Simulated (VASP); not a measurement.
# A vacancy on the Co site in a supercell of CoSn, part 4 of 6

Wanted: what a vacancy on the Co site costs in CoSn and how the lattice relaxes round it. The start is a computed cell from the Materials Project.

VASP 6.6.1, plane waves and PAW; the level of theory is named at each step.

So far. Step 4 (Reference Co): The run ended after 10 ionic steps, 0.011 eV below its first step, once forces and stress met EDIFFG = -0.02. Step 4 (Reference Co): Energy at zero smearing: -14.08669 eV.

## Step 5: Reference Sn

This step: PBE; plane waves and PAW (Sn) (VASP 6.6.1).

System of this step: Sn. Symmetry: I4_1/amd, No. 141, tetragonal system. Conventional cell: a = 5.820 Å, b = 5.820 Å, c = 3.178 Å, α = 90.00°, β = 90.00°, γ = 90.00°. Nearest to Sn lie 6 Sn at 3.02 to 3.18 Å.

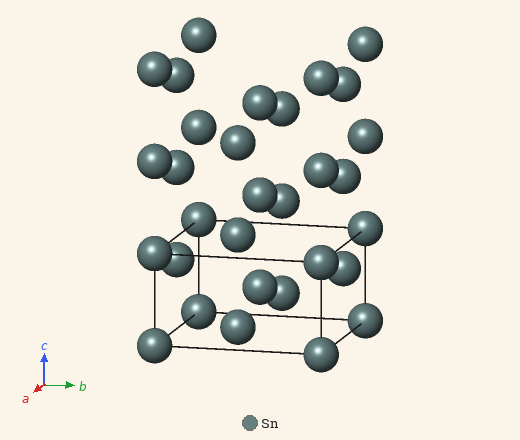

The cell of this step (tin teal). 1×1×3 conventional cells are drawn. Some periodic images of atoms are drawn too.

Sn is not exchanged here; its energy serves the host's formation enthalpy.

INCAR reads:

```
SYSTEM = Sn
PREC = Normal
ENCUT = 300
EDIFF = 1E-05
NELM = 120
ISMEAR = 1
SIGMA = 0.1
LREAL = Auto
ALGO = Fast
GGA = PE
NBANDS = 10
LORBIT = 11
LWAVE = .FALSE.
LCHARG = .FALSE.
KPAR = 4
LASPH = .TRUE.
IBRION = 2
NSW = 25
ISIF = 3
EDIFFG = -0.02
POTIM = 0.4
```

POSCAR reads:

```
Sn
1.0
   -2.9100000000      2.9100000000      1.5888600000
    2.9100000000     -2.9100000000      1.5888600000
    2.9100000000      2.9100000000     -1.5888600000
Sn
2
Direct
    0.0000000000      0.0000000000      0.0000000000
    0.2500000000      0.7500000000      0.5000000000
```

KPOINTS reads:

```
Automatic mesh
0
Gamma
10 10 10
0 0 0
```

Potentials, in the order of the species: Sn (PBE family, release 64).

The run is started by

```bash
$ mpirun -np 4 vasp_std
```

The program printed:

```text
[banner, memory and clock lines left out]
running    4 mpi-ranks, on    1 nodes
 distrk:  each k-point on    1 cores,    4 groups
 distr:  one band on    1 cores,    1 groups

 POSCAR found type information on POSCAR Sn
 POSCAR found :  1 types and       2 ions
 [... a notice as in an earlier step ...]

 LDA part: xc-table for (Slater+PW92), standard interpolation
 POSCAR, INCAR and KPOINTS ok, starting setup
 FFT: planning ... GRIDC
 FFT: planning ... GRID_SOFT
 FFT: planning ... GRID
 WAVECAR not read
 entering main loop
       N       E                     dE             d eps       ncg     rms          rms(c)
DAV:   1     0.718766887043E+01    0.71877E+01   -0.21058E+03  2040   0.378E+02
DAV:   2    -0.725660895780E+01   -0.14444E+02   -0.13971E+02  2976   0.602E+01
DAV:   3    -0.760685145782E+01   -0.35024E+00   -0.34876E+00  2588   0.952E+00
DAV:   4    -0.760801791031E+01   -0.11665E-02   -0.11663E-02  2500   0.660E-01
DAV:   5    -0.760802173550E+01   -0.38252E-05   -0.38252E-05  2458   0.373E-02    0.258E+00
RMM:   6    -0.758197344846E+01    0.26048E-01   -0.37877E-03  2040   0.459E-01    0.155E+00
RMM:   7    -0.756453847627E+01    0.17435E-01   -0.12701E-02  2040   0.860E-01    0.871E-02
RMM:   8    -0.756485990854E+01   -0.32143E-03   -0.17192E-03  2040   0.325E-01    0.184E-02
RMM:   9    -0.756487327096E+01   -0.13362E-04   -0.86643E-05  2026   0.807E-02    0.758E-03
RMM:  10    -0.756487863987E+01   -0.53689E-05   -0.15368E-05  1599   0.325E-02
   1 F= -.75648786E+01 E0= -.75646954E+01  d E =-.756488E+01
 curvature:   0.00 expect dE= 0.000E+00 dE for cont linesearch  0.000E+00
 trial: gam= 0.00000 g(F)=  0.241E-49 g(S)=  0.569E-01 ort = 0.000E+00 (trialstep = 0.100E+01)
 search vector abs. value=  0.569E-01
 bond charge predicted
       N       E                     dE             d eps       ncg     rms          rms(c)
DAV:   1    -0.761381849906E+01   -0.48945E-01   -0.89963E-01  2244   0.470E+00    0.625E-01
RMM:   2    -0.759886517833E+01    0.14953E-01   -0.75498E-03  2040   0.572E-01    0.360E-01
RMM:   3    -0.759060965885E+01    0.82555E-02   -0.10940E-02  2040   0.603E-01    0.456E-02
RMM:   4    -0.759074458378E+01   -0.13492E-03   -0.58781E-04  2040   0.167E-01    0.338E-02
RMM:   5    -0.759075345496E+01   -0.88712E-05   -0.62892E-05  2033   0.593E-02
   2 F= -.75907535E+01 E0= -.75906850E+01  d E =-.258748E-01
[...]
3 F= -.75908037E+01 E0= -.75907262E+01  d E =-.259251E-01
[...]
4 F= -.75908080E+01 E0= -.75907251E+01  d E =-.259293E-01
[...]
5 F= -.75907230E+01 E0= -.75906277E+01  d E =-.258444E-01
[...]
6 F= -.75907925E+01 E0= -.75907055E+01  d E =-.259139E-01
[...]
7 F= -.75915257E+01 E0= -.75915574E+01  d E =-.733203E-03
[...]
8 F= -.75920050E+01 E0= -.75921352E+01  d E =-.121250E-02
 curvature:  -2.64 expect dE=-0.846E-03 dE for cont linesearch -0.767E-03
 ZBRENT: interpolating
 opt :   2.7310  next Energy=    -7.592292 (dE=-0.150E-02)
 bond charge predicted
       N       E                     dE             d eps       ncg     rms          rms(c)
DAV:   1    -0.759252274116E+01   -0.52319E-03   -0.21097E-02  2276   0.592E-01    0.744E-02
RMM:   2    -0.759236811155E+01    0.15463E-03   -0.39123E-04  2039   0.114E-01    0.417E-02
RMM:   3    -0.759227426977E+01    0.93842E-04   -0.12854E-04  2040   0.578E-02    0.284E-03
RMM:   4    -0.759227519621E+01   -0.92644E-06   -0.76823E-06  1359   0.194E-02
   9 F= -.75922752E+01 E0= -.75924833E+01  d E =-.148270E-02
 curvature:  -0.99 expect dE=-0.234E-04 dE for cont linesearch -0.164E-05
 trial: gam=-0.02800 g(F)=  0.165E-47 g(S)=  0.237E-04 ort = 0.359E-04 (trialstep = 0.133E+01)
 search vector abs. value=  0.223E-04
 reached required accuracy - stopping structural energy minimisation
```

Wall time 13 s (4 MPI ranks of AMD EPYC 9R45, shared host); peak memory 0.48 GiB.

OUTCAR, selected parts (step 5):

```text
   k-points           NKPTS =    102   k-points in BZ     NKDIM =    102   number of bands    NBANDS=     10

   ENCUT  =  300.0 eV  22.05 Ry    4.70 a.u.   6.23  6.23  6.23*2*pi/ulx,y,z

   NELECT =       8.0000    total number of electrons

 E-fermi :   4.8943

 k-point     1 :       0.0000    0.0000    0.0000
  band No.  band energies     occupation
      1      -5.9575      2.00000
      2       0.9510      2.00000
      3       2.9411      2.00000
      4       2.9411      2.00000
      5       7.8406      0.00000
      6      10.7548      0.00000
      7      10.7548      0.00000
      8      11.6733      0.00000
      9      11.7851      0.00000
    ...

  Total        0.0236229      0.0236229      0.0106510      0.0000000      0.0000000      0.0000000
  in kB        0.6680294      0.6680294      0.3011975      0.0000000      0.0000000      0.0000000
  external PRESSURE =       0.5457521 kB  Pullay stress =       0.0000000 kB

 POSITION                                       TOTAL-FORCE (eV/Angst)
 -----------------------------------------------------------------------------------
     -0.00000      0.00000      0.00000        -0.000000      0.000000     -0.000000
      2.97887     -0.00000      0.79810         0.000000     -0.000000      0.000000
 -----------------------------------------------------------------------------------
    total drift:                                0.000000      0.000000     -0.000000

  FREE ENERGIE OF THE ION-ELECTRON SYSTEM (eV)
  ---------------------------------------------------
  free  energy   TOTEN  =        -7.5922751962 eV

  energy  without entropy=       -7.5928995999  energy(sigma->0) =       -7.59248333

[... 1 part as in an earlier step ...]

[... 15 further parts left out ...]
```

The run keeps the 16 symmetry operations of its start, so it cannot find a distortion of lower symmetry.

Step by step:

```csv
step,energy less that of the first step (eV),largest force (eV/Å),pressure (GPa),volume (Å³)
1,0.0000,0.0000,2.92,53.82
2,-0.0259,0.0000,-0.13,56.93
3,-0.0259,0.0000,-0.08,56.82
4,-0.0259,0.0000,-0.07,56.76
5,-0.0258,0.0000,0.09,56.59
6,-0.0259,0.0000,0.01,56.70
7,-0.0266,0.0000,0.02,56.68
8,-0.0271,0.0000,0.07,56.64
9,-0.0274,0.0000,0.05,56.66
```

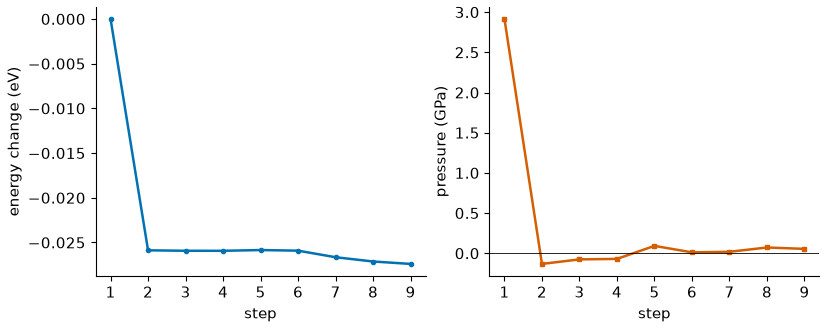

Energy and pressure along the relaxation.

```csv
"conventional cell, symmetrised",before,after,change
a (Å),5.820,5.958,+2.4 %
b (Å),5.820,5.958,+2.4 %
c (Å),3.178,3.192,+0.5 %
volume (Å³/atom),26.91,28.33,+5.3 %
```

Final coordinates:

```xyz
2
Lattice="-2.9789 2.9789 1.5962 2.9789 -2.9789 1.5962 2.9789 2.9789 -1.5962" Properties=species:S:1:pos:R:3 pbc="T T T"
Sn    0.0000    0.0000    0.0000
Sn    2.9789    0.0000    0.7981
```

Numbers from this step:

```yaml
electronic_cycles: 40
electrons: 8
free_energy_toten: -7.592 eV
energy_at_zero_smearing: -7.592 eV
fermi_energy: 4.894 eV
```

The run ended after 9 ionic steps, 0.027 eV below its first step, once forces and stress met EDIFFG = -0.02.

Energy at zero smearing: -7.59248 eV.

(Continued in part 5 of 6.)

[Lines on the potential files, build, host, timing and source positions are cut from VASP's logs without a mark.]

[Logs are printed without paths, hosts, clocks, repeated set-up lines and the standing remarks that a program may print on its own settings, such as how far it seeks lower states.]

[Hosts, paths, dates, database ids (printed as entryN), source tags and the programs' standing remarks are cut or masked in the printed files.]

[Runs that stopped without an error message from VASP are left out.]

[In band tables of VASP the shares of atoms and orbitals are scaled to a sum of 1 inside the atoms' spheres.]
